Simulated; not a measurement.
# The hydrogen on a lattice site H_O in SiO2 (P3_221) at charge +1

One charge state (+1) of a hydrogen on a lattice site in SiO2 (P3_221), run in a cell of 72 host atoms with 1 O taken out and 1 H put in.

Method: plane-wave PAW DFT, PBEsol; relaxation and single points of a defect supercell at fixed charge in a uniform background.

## Step 1: The starting structure

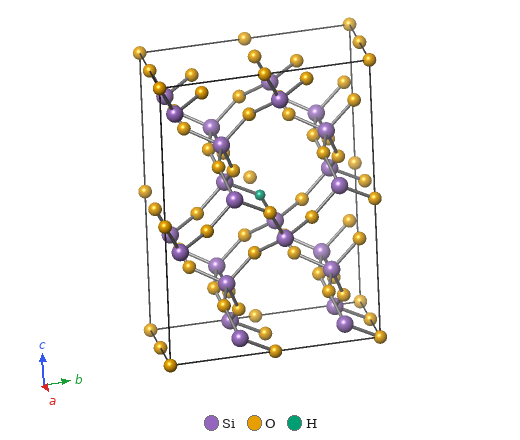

Start, viewed slightly off an axis; silicon purple, oxygen orange, hydrogen teal. Bonds to atoms that aren't drawn are left out. Some periodic images of atoms are drawn too.

The cell holds 72 atoms: 24 Si, 47 O and 1 H. Its edges and angles: a = 9.896 Å, b = 9.896 Å, c = 10.882 Å, α = 90.0°, β = 90.0°, γ = 120.0°. It derives from SiO2 (space group P3_221). Nearest the centre at fractional (0.294, 0.427, 0.441): H5 at 0.00 Å, Si11 at 1.62 Å, Si21 at 1.62 Å, O17 at 2.63 Å, O7 at 2.64 Å, O25 at 2.64 Å, O27 at 2.65 Å, O4 at 2.67 Å. The cell carries charge +1.

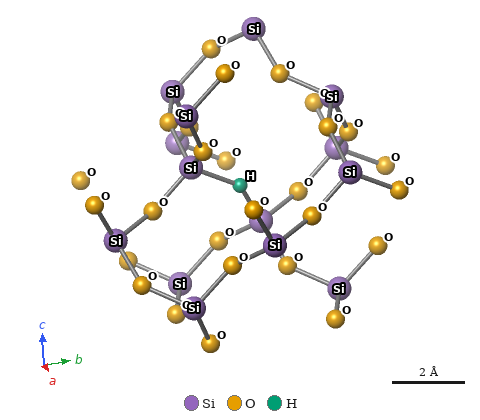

The atoms within 5 Å of the centre. Bonds to atoms that aren't drawn are left out.

Known beforehand: the electronic dielectric constant, (2.49, 2.49, 2.52), and the static one, (4.63, 4.63, 4.85), from a response run on this crystal (DFPT, PBEsol) at that run's own cell.

The cell's shortest repeat is 9.9 Å.

## Step 2: Relaxation, PBEsol

Each atom starts 0.05 Å or so off its site in a random direction. Forces are taken at one point at (¼, ¼, ¼). The cell holds 1 electron fewer than the neutral one, with a uniform background that keeps it neutral on the whole.

qp1.relax/input.yaml

```yaml
crystal:
  lattice:
    - [9.89647401, 0.0, 0.0]
    - [-4.94823701, 8.5705979, 0.0]
    - [0.0, 0.0, 10.88248217]
  atoms:
    - { symbol: Si, position: [0.0, 0.23513139, 0.16666667] }
    - { symbol: Si, position: [0.26486861, 0.26486861, 0.0] }
    - { symbol: Si, position: [0.23513139, 0.0, 0.33333333] }
    - { symbol: O, position: [0.07267881, 0.36643258, 0.27399048] }
    - { symbol: H, position: [0.29375378, 0.42732119, 0.44065715] }
    - { symbol: O, position: [0.13356742, 0.20624622, 0.10732382] }
    - { symbol: O, position: [0.20624622, 0.13356742, 0.39267618] }
    - { symbol: O, position: [0.42732119, 0.29375378, 0.05934285] }
    - { symbol: O, position: [0.36643258, 0.07267881, 0.22600952] }
    - { symbol: Si, position: [0.0, 0.23513139, 0.66666667] }
    - { symbol: Si, position: [0.26486861, 0.26486861, 0.5] }
    - { symbol: Si, position: [0.23513139, 0.0, 0.83333333] }
    - { symbol: O, position: [0.07267881, 0.36643258, 0.77399048] }
    - { symbol: O, position: [0.29375378, 0.42732119, 0.94065715] }
    - { symbol: O, position: [0.13356742, 0.20624622, 0.60732382] }
    - { symbol: O, position: [0.20624622, 0.13356742, 0.89267618] }
    - { symbol: O, position: [0.42732119, 0.29375378, 0.55934285] }
    - { symbol: O, position: [0.36643258, 0.07267881, 0.72600952] }
    - { symbol: Si, position: [0.0, 0.73513139, 0.16666667] }
    - { symbol: Si, position: [0.26486861, 0.76486861, 0.0] }
    - { symbol: Si, position: [0.23513139, 0.5, 0.33333333] }
    - { symbol: O, position: [0.07267881, 0.86643258, 0.27399048] }
    - { symbol: O, position: [0.29375378, 0.92732119, 0.44065715] }
    - { symbol: O, position: [0.13356742, 0.70624622, 0.10732382] }
    - { symbol: O, position: [0.20624622, 0.63356742, 0.39267618] }
    - { symbol: O, position: [0.42732119, 0.79375378, 0.05934285] }
    - { symbol: O, position: [0.36643258, 0.57267881, 0.22600952] }
    - { symbol: Si, position: [0.0, 0.73513139, 0.66666667] }
    - { symbol: Si, position: [0.26486861, 0.76486861, 0.5] }
    - { symbol: Si, position: [0.23513139, 0.5, 0.83333333] }
    - { symbol: O, position: [0.07267881, 0.86643258, 0.77399048] }
    - { symbol: O, position: [0.29375378, 0.92732119, 0.94065715] }
    - { symbol: O, position: [0.13356742, 0.70624622, 0.60732382] }
    - { symbol: O, position: [0.20624622, 0.63356742, 0.89267618] }
    - { symbol: O, position: [0.42732119, 0.79375378, 0.55934285] }
    - { symbol: O, position: [0.36643258, 0.57267881, 0.72600952] }
    - { symbol: Si, position: [0.5, 0.23513139, 0.16666667] }
    - { symbol: Si, position: [0.76486861, 0.26486861, 0.0] }
    - { symbol: Si, position: [0.73513139, 0.0, 0.33333333] }
    - { symbol: O, position: [0.57267881, 0.36643258, 0.27399048] }
    - { symbol: O, position: [0.79375378, 0.42732119, 0.44065715] }
    - { symbol: O, position: [0.63356742, 0.20624622, 0.10732382] }
    - { symbol: O, position: [0.70624622, 0.13356742, 0.39267618] }
    - { symbol: O, position: [0.92732119, 0.29375378, 0.05934285] }
    - { symbol: O, position: [0.86643258, 0.07267881, 0.22600952] }
    - { symbol: Si, position: [0.5, 0.23513139, 0.66666667] }
    - { symbol: Si, position: [0.76486861, 0.26486861, 0.5] }
    - { symbol: Si, position: [0.73513139, 0.0, 0.83333333] }
    - { symbol: O, position: [0.57267881, 0.36643258, 0.77399048] }
    - { symbol: O, position: [0.79375378, 0.42732119, 0.94065715] }
    - { symbol: O, position: [0.63356742, 0.20624622, 0.60732382] }
    - { symbol: O, position: [0.70624622, 0.13356742, 0.89267618] }
    - { symbol: O, position: [0.92732119, 0.29375378, 0.55934285] }
    - { symbol: O, position: [0.86643258, 0.07267881, 0.72600952] }
    - { symbol: Si, position: [0.5, 0.73513139, 0.16666667] }
    - { symbol: Si, position: [0.76486861, 0.76486861, 0.0] }
    - { symbol: Si, position: [0.73513139, 0.5, 0.33333333] }
    - { symbol: O, position: [0.57267881, 0.86643258, 0.27399048] }
    - { symbol: O, position: [0.79375378, 0.92732119, 0.44065715] }
    - { symbol: O, position: [0.63356742, 0.70624622, 0.10732382] }
    - { symbol: O, position: [0.70624622, 0.63356742, 0.39267618] }
    - { symbol: O, position: [0.92732119, 0.79375378, 0.05934285] }
    - { symbol: O, position: [0.86643258, 0.57267881, 0.22600952] }
    - { symbol: Si, position: [0.5, 0.73513139, 0.66666667] }
    - { symbol: Si, position: [0.76486861, 0.76486861, 0.5] }
    - { symbol: Si, position: [0.73513139, 0.5, 0.83333333] }
    - { symbol: O, position: [0.57267881, 0.86643258, 0.77399048] }
    - { symbol: O, position: [0.79375378, 0.92732119, 0.94065715] }
    - { symbol: O, position: [0.63356742, 0.70624622, 0.60732382] }
    - { symbol: O, position: [0.70624622, 0.63356742, 0.89267618] }
    - { symbol: O, position: [0.92732119, 0.79375378, 0.55934285] }
    - { symbol: O, position: [0.86643258, 0.57267881, 0.72600952] }
  host:
    repeats: [2, 2, 2]
    atoms:
      - { symbol: Si, position: [0.0, 0.47026278, 0.33333333] }
      - { symbol: Si, position: [0.52973722, 0.52973722, 0.0] }
      # ... 7 more atoms of the perfect host
total_charge: 1
basis:
  ecutwfc: 420
  xc_grid: 2
hamiltonian:
  xc: pbesol
  pseudopotentials: { kind: paw, paw: { folder: soft_1 }, xc_functional: pbe }
kpoints:
  mp_grid: { grid: [1, 1, 1], shift: [0.25, 0.25, 0.25] }
scf:
  occupations: { method: fixed }
  max_iter: 60
output:
  forces: true
  charged_corrections:
    epsilon: [2.49, 2.49, 2.52]
    static_epsilon: [4.63, 4.63, 4.85]
    defect_position: [0.293754, 0.427321, 0.440657]
relax:
  f_tol: 0.02
  max_steps: 80
  random_displacement: { amplitude: 0.05, seed: 2071 }
checkpoint:
  write: "../qp1.relax.run"
  compress: false
  write_wavefunctions: true
  write_every: 100000
```

Started as:

```console
> dft run input.yaml --threads 4 --pin off --max-ram 7536MiB --backend cpu --events-out ev --progress --plain --runs-dir out
```

Numbers of over 12 decimals in the logs are rounded to 6 here.

The log of the run:

```text
[... repeated set-up lines and file paths are left out, and long positions are rounded to six places ...]
Engine: dft, aarch64-unknown-linux-gnu
Pseudopotentials: kind: paw
Pseudopotential: Si, paw, valence charge 4, recommended cutoff 420 eV (normal), soft_1/Si.paw
Pseudopotential: O, paw, valence charge 6, recommended cutoff 420 eV (normal), soft_1/O.paw
Pseudopotential: H, paw, valence charge 1, recommended cutoff 420 eV (normal), soft_1/H.paw
Functional definition: PBEsol
  exchange = pbesol_x
  correlation = pbesol_c
Crystal: 72 atoms, lattice volume = 923.038 Å³
Basis set: ecut = 420 eV, 18049 PW (Γ), exchange–correlation on 144×144×150 points (8 copies of the dense FFT grid, shifted against one another)
Bands: 261, of which v1, the nominal top of the filled ones, is band 189 counted from 1 (188 counted from 0)
Symmetry: 1 space group operations
k-points: 1
Non-local potential: Si, projectors of the file, l = 0: 2, l = 1: 2, l = 2: 1
Non-local potential: O, projectors of the file, l = 0: 2, l = 1: 2, l = 2: 1
Non-local potential: H, projectors of the file, l = 0: 2, l = 1: 1
PAW form: soft (Blöchl's): semilocal exchange-correlation on the pseudo side does not see the compensation charge
PAW frozen core: Si, regenerated for the run's functional, and the local potential with it (the file was generated under x = pbe(κ = 0.804, μ = 0.219515), c = pbe(β = 0.066725))
PAW frozen core: O, regenerated for the run's functional, and the local potential with it (the file was generated under x = pbe(κ = 0.804, μ = 0.219515), c = pbe(β = 0.066725))
PAW one-centre angular grid: Si, 110 points (default); XC on 64 Gauss nodes
PAW one-centre angular grid: O, 110 points (default); XC on 64 Gauss nodes
PAW one-centre angular grid: H, 110 points (default); XC on 64 Gauss nodes
Initial density: superposition of atomic densities (chi_scale 0.1, normalization cell, long waves kept (reshape's long-wave potential 0.24 eV rms))
Initial wavefunctions: pseudopotential atomic-orbital guess
Functional: x = pbesol(κ = 0.804, μ = 0.123457), c = pbesol(β = 0.046)
SCF iter   1: F=—  HF=-41410.729761 eV  |F-HF|=—  |Δ(HF+E_count)|=         —  Δρ=1.26e-1  dr2=1.33e2  ethr=3.10e-3  ⟨swp⟩=5.0  Hψ=861  notcnv=0  defer=68
preconditioner: auto → Resta (q_TF=auto, 2.351 Å⁻¹)  ε∞=2.8  [insulator: Δε(μ)=5.192 eV  Ē_g=17.753 eV  n_scr=212 (ndim 8)  ℏωp=23.8 eV  f_vac=0.005  ε∞_Penn≈2.8]
SCF iter   2: F=—  HF=-41374.159949 eV  |F-HF|=—  |Δ(HF+E_count)|=    3.66e1  Δρ=4.37e-2  dr2=7.52e0  ethr=3.10e-3  ⟨swp⟩=4.0  Hψ=608  notcnv=0  defer=70
SCF iter   3: F=—  HF=-41373.096970 eV  |F-HF|=—  |Δ(HF+E_count)|=    1.06e0  Δρ=2.14e-2  dr2=2.35e0  ethr=1.99e-3  ⟨swp⟩=2.0  Hψ=195  notcnv=0  defer=70
SCF iter   4: F=—  HF=-41373.033548 eV  |F-HF|=—  |Δ(HF+E_count)|=   6.34e-2  Δρ=3.63e-3  dr2=9.45e-2  ethr=6.21e-4  ⟨swp⟩=2.0  Hψ=337  notcnv=0  defer=70
SCF iter   5: F=—  HF=-41373.039462 eV  |F-HF|=—  |Δ(HF+E_count)|=   5.91e-3  Δρ=1.40e-3  dr2=1.43e-2  ethr=2.50e-5  ⟨swp⟩=3.0  Hψ=462  notcnv=0  defer=70
SCF iter   6: F=—  HF=-41373.054470 eV  |F-HF|=—  |Δ(HF+E_count)|=   1.50e-2  Δρ=4.02e-4  dr2=1.45e-3  ethr=3.79e-6  ⟨swp⟩=3.0  Hψ=386  notcnv=0  defer=70
SCF iter   7: F=—  HF=-41373.055475 eV  |F-HF|=—  |Δ(HF+E_count)|=   1.00e-3  Δρ=1.84e-4  dr2=2.75e-4  ethr=3.83e-7  ⟨swp⟩=2.0  Hψ=384  notcnv=0  defer=70
SCF iter   8: F=—  HF=-41373.055593 eV  |F-HF|=—  |Δ(HF+E_count)|=   1.18e-4  Δρ=6.35e-5  dr2=3.72e-5  ethr=7.28e-8  ⟨swp⟩=2.0  Hψ=382  notcnv=0  defer=70
SCF iter   9: F=-41373.055638 eV  HF=-41373.055637 eV  |F-HF|=9.58e-7  |Δ(HF+E_count)|=   4.40e-5  Δρ=1.72e-5  dr2=2.03e-6  ethr=2.65e-9  ⟨swp⟩=5.0  Hψ=914  notcnv=0
SCF 1 converged in 9 iterations: F = -41373.055638 eV  dr2 = 2.03e-6
  greatest PAW one-centre occupation: 0.864 electrons in one spin orbital (limit 2), on the O atom at site 14 (counted from 0), in its partial waves of l = 0
relax step   1: F+E_penalty+E_count = -41373.05563754 eV  Δ(F+E_penalty+E_count) = +0.000e0 eV  max|allowed force component| = 3.519e0 eV/Å  Δτ_max = 0.0000 Å  (9 SCF iters, dr2 threshold 1.00e-5 eV, accepted)
[... the SCF cycles and remarks between the steps are left out from here to the last step ...]
relax step   2: F+E_penalty+E_count = -41374.64348557 eV  Δ(F+E_penalty+E_count) = -1.588e0 eV  max|allowed force component| = 2.137e0 eV/Å  Δτ_max = 0.0594 Å  (5 SCF iters, dr2 threshold 1.00e-4 eV, accepted)
relax step   3: F+E_penalty+E_count = -41375.82318409 eV  Δ(F+E_penalty+E_count) = -1.180e0 eV  max|allowed force component| = 5.777e-1 eV/Å  Δτ_max = 0.2000 Å  (6 SCF iters, dr2 threshold 1.00e-4 eV, accepted)
relax step   4: F+E_penalty+E_count = -41375.87521579 eV  Δ(F+E_penalty+E_count) = -5.203e-2 eV  max|allowed force component| = 1.405e-1 eV/Å  Δτ_max = 0.0310 Å  (5 SCF iters, dr2 threshold 2.44e-5 eV, accepted)
relax step   5: F+E_penalty+E_count = -41375.88171307 eV  Δ(F+E_penalty+E_count) = -6.497e-3 eV  max|allowed force component| = 1.071e-1 eV/Å  Δτ_max = 0.0243 Å  (5 SCF iters, dr2 threshold 1.23e-6 eV, accepted)
relax step   6: F+E_penalty+E_count = -41375.80551421 eV  Δ(F+E_penalty+E_count) = +7.620e-2 eV  max|allowed force component| = 4.882e-1 eV/Å  Δτ_max = 0.1467 Å  (8 SCF iters, dr2 threshold 7.17e-7 eV, rejected (line search))
relax step   7: F+E_penalty+E_count = -41375.89476795 eV  Δ(F+E_penalty+E_count) = -1.305e-2 eV  max|allowed force component| = 4.680e-2 eV/Å  Δτ_max = 0.0388 Å  (9 SCF iters, accepted)
relax step   8: F+E_penalty+E_count = -41375.89586571 eV  Δ(F+E_penalty+E_count) = -1.098e-3 eV  max|allowed force component| = 1.318e-2 eV/Å  Δτ_max = 0.0204 Å  (6 SCF iters, dr2 threshold 4.18e-7 eV, accepted)
iter 1 solved again at ethr=6.31e-11 eV; its pass at ethr=3.10e-3 eV (dr2=2.39e-7 eV) is discarded
SCF iter   1: F=—  HF=-41375.895951 eV  |F-HF|=—  |Δ(HF+E_count)|=         —  Δρ=5.64e-6  dr2=2.38e-7  ethr=6.31e-11  ⟨swp⟩=1.0  Hψ=595  notcnv=0  defer=66
SCF iter   2: F=-41375.895866 eV  HF=-41375.895866 eV  |F-HF|=5.73e-8  |Δ(HF+E_count)|=   8.52e-5  Δρ=2.07e-6  dr2=4.59e-8  ethr=2.65e-11  ⟨swp⟩=3.0  Hψ=981  notcnv=0
SCF 9 converged in 2 iterations: F = -41375.895866 eV  dr2 = 4.59e-8
relax step   9: F+E_penalty+E_count = -41375.89586581 eV  Δ(F+E_penalty+E_count) = -9.729e-8 eV  max|allowed force component| = 1.319e-2 eV/Å  Δτ_max = 0.0000 Å  (2 SCF iters, accepted)
NSCF: frozen V_eff on 1 k-points
the band table was solved once a step of the walk had ended and its energy, with any forces and stress, was formed, with the checks that follow a solve (1430 applications of the Hamiltonian). They found nothing against the state; [...]
SCF converged after 2 iterations
Free energy (F): -41375.895866 eV
Harris-Foulkes:  -41375.895866 eV  (|F-HF|=5.73e-8)
Internal energy: -41375.895866 eV  (E = F + TS)
E sigma→0 (E₀):  -41375.895866 eV
Fermi energy:    2.202750 eV
--- Per-component energies (eV) ---
  E_band       = -1729.954428
  E_kinetic    = 9117.140592
  E_local      = -23296.528076  (includes V_loc(G=0)·N_el)
  E_nonlocal   = 3004.755368
  E_hartree    = 8512.313155
  E_xc         = -4686.636692
  E_vxc        = -5439.466524  (∫ρ·V_xc dr)
  E_paw        = -19376.175020  (= ΣΔE_a)
  E_vpaw       = -2140.519653  (= ΣTr[D̂ρ^β])
  E_aug_tail   = 0.038192  (compensation charges beyond the density's cutoff)
  E_ewald      = -14653.219373
  E_core_change = 2.415989  (= ΣΔE_core)
  E_smearing   = -0.000000  (= −TS)
  E_closure    = 0.000000  (closes the sum)
  E_deformation_potential = 11.594174  (in the stress; not in F)
  Σ components = -41375.895866   (vs F -41375.895866, Δ=0.00e0)
--- Forces (eV/Å), atoms counted from 1 ---
  atom   1  Si    -0.00059294     0.00408620     0.00493303
  atom   2  Si    -0.00072989    -0.00416432     0.00138234
  [... 1 atom left out ...]
  atom   4  O     -0.00703551    -0.00406248    -0.00401297
  atom   5  H     -0.00170378    -0.00073056    -0.00374562
  [... 1 atom left out ...]
  atom   7  O     -0.00004147    -0.00013597    -0.00472976
  [... 3 atoms left out ...]
  atom  11  Si    -0.00648539    -0.00719217     0.01131438
  [... 3 atoms left out ...]
  atom  15  O     -0.00086616     0.00310622    -0.00381697
  [... 1 atom left out ...]
  atom  17  O     -0.00963064     0.00961245    -0.01319523
  [... 3 atoms left out ...]
  atom  21  Si    -0.00054076     0.01104764     0.00702470
  [... 3 atoms left out ...]
  atom  25  O      0.00627495    -0.00345543    -0.00287977
  [... 1 atom left out ...]
  atom  27  O      0.00454154    -0.00351876    -0.00269207
  [... 8 atoms left out ...]
  atom  36  O      0.00129315     0.00134331    -0.00063346
  [... 36 atoms left out ...]
  max |Σ_I F_I| component: 4.21e-5 eV/Å
--- Charged-cell corrections in eV (Makov–Payne, q = +1.000 e, ε = [4.630, 4.630, 4.850]) ---
  F (periodic)     = -41375.895866  (uncorrected; the corrections below are reported, never added to it)
  E_corr1          = +0.446651  (monopole, q²α_M/2ε̄L, of the cell on which ε is isotropic)
  F Makov-Payne    = -41375.449214  (F + E_corr1; no measured alignment; for a localised charge, not one spread in a band: unchecked)
  no potential alignment in this run, which stands beside a crystal: run the host's input off dft write-host-input, and read the two finished runs by dft place-levels (neither reads a slab, a wire or a sheet, whose cell leaves a vacuum)
--- Band table (eV) ---
  k-point 0: bands = ["-16.9888", "-16.9017", "-16.7521", "-16.6738", [... 253 left out ...] "13.7990", "13.9041", "13.9407", "13.9873"]
--- Relaxed structure (9 steps of the walk, 8 accepted, 0 SCFs on fresh bases) ---
  F+E_penalty+E_count = -41375.89586581 eV   max|allowed force component| = 1.319e-2 eV/Å
  atoms:
    - { symbol: Si, position: [-0.001674, 0.229626, 0.165088] }
    - { symbol: Si, position: [0.265726, 0.265722, -0.001475] }
    [... 1 atom left out ...]
    - { symbol: O, position: [0.074256, 0.356470, 0.279216] }
    - { symbol: H, position: [0.294220, 0.413506, 0.429283] }
    [... 1 atom left out ...]
    - { symbol: O, position: [0.209119, 0.131069, 0.391320] }
    [... 3 atoms left out ...]
    - { symbol: Si, position: [0.262430, 0.253583, 0.501232] }
    [... 3 atoms left out ...]
    - { symbol: O, position: [0.130275, 0.218580, 0.599174] }
    [... 1 atom left out ...]
    - { symbol: O, position: [0.427586, 0.302091, 0.561394] }
    [... 3 atoms left out ...]
    - { symbol: Si, position: [0.233368, 0.499830, 0.326268] }
    [... 3 atoms left out ...]
    - { symbol: O, position: [0.211178, 0.618364, 0.409763] }
    [... 1 atom left out ...]
    - { symbol: O, position: [0.372123, 0.570917, 0.228976] }
    [... 8 atoms left out ...]
    - { symbol: O, position: [0.366517, 0.574261, 0.724688] }
    [... 36 atoms left out ...]
```

Wall time 95 s (4 threads of Arm Neoverse V1, shared host); peak memory 1.6 GiB.

Relaxation path:

```tsv
step	energy less that of the first step (eV)	largest force component (eV/Å)
1	0.0000	3.5194
2	-1.5878	2.1374
3	-2.7675	0.5777
4	-2.8196	0.1405
5	-2.8261	0.1071
6	-2.7499	0.4882
7	-2.8391	0.0468
8	-2.8402	0.0132
9	-2.8402	0.0132
```

Relaxation step 6 was tried and not accepted.

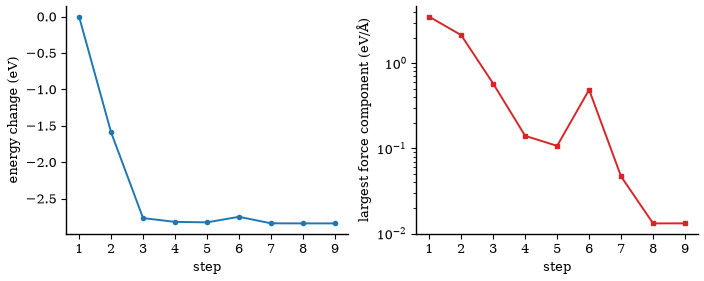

Energy and largest force along the relaxation.

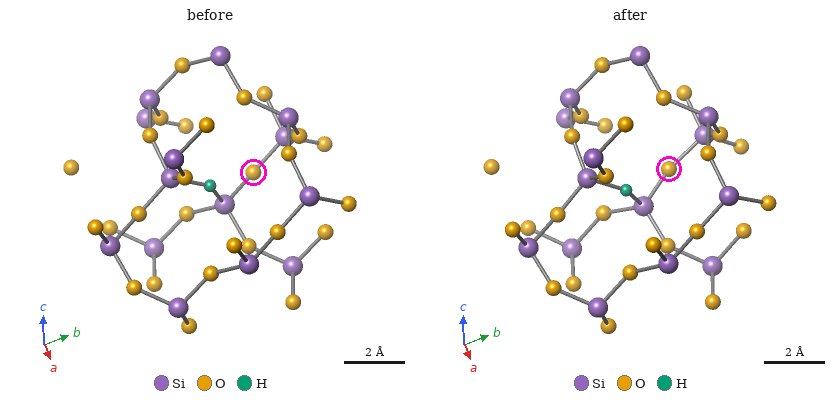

Before and after: the atoms that start within 5 Å of the centre. O25, which moves most, is ringed if it is among them. Bonds to atoms that aren't drawn are left out.

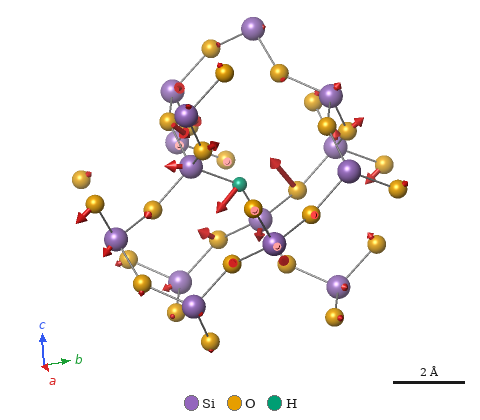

Displacements in the relaxation from the typed sites near the centre, exaggerated, the mean shift taken out; the longest in the cell stands for 0.26 Å. Bonds to atoms that aren't drawn are left out.

The atoms that moved most (Å, from the sites as typed, ahead of the random displacement, the mean shift of all atoms taken out):

```tsv
atom	dx	dy	dz	length
O25	0.123	-0.136	0.184	0.260
H5	0.072	-0.124	-0.125	0.191
O15	-0.094	0.100	-0.090	0.165
O4	0.064	-0.091	0.055	0.124
O23	0.026	-0.085	-0.075	0.116
Si11	0.031	-0.102	0.012	0.108
O53	-0.076	0.053	0.023	0.096
Si10	-0.076	0.044	0.006	0.088
```

The largest force component ends at 0.0132 eV/Å, within the tolerance of 0.02 eV/Å. The energy fell by 2.84 eV, counted from the randomly displaced start.

Neighbours of H5 at the end:

```tsv
atom	distance (Å)
Si11	1.649
Si21	1.692
O7	2.518
O17	2.546
O4	2.549
O25	2.549
O27	2.564
O15	2.577
```

[end of part 1 of 2]

[Logs are printed without paths, hosts, clocks, repeated set-up lines and the standing remarks that a program may print on its own settings, such as how far it seeks lower states.]

[Hosts, paths, dates, database ids (printed as entryN), source tags and the programs' standing remarks are cut or masked in the printed files.]

[A defect's name tells the site on which it was built; relaxed atoms can leave that site.]

[For some hosts the program warned that the k-mesh of the response run may be too coarse for force constants and the static dielectric constant; such warnings are not shown here.]
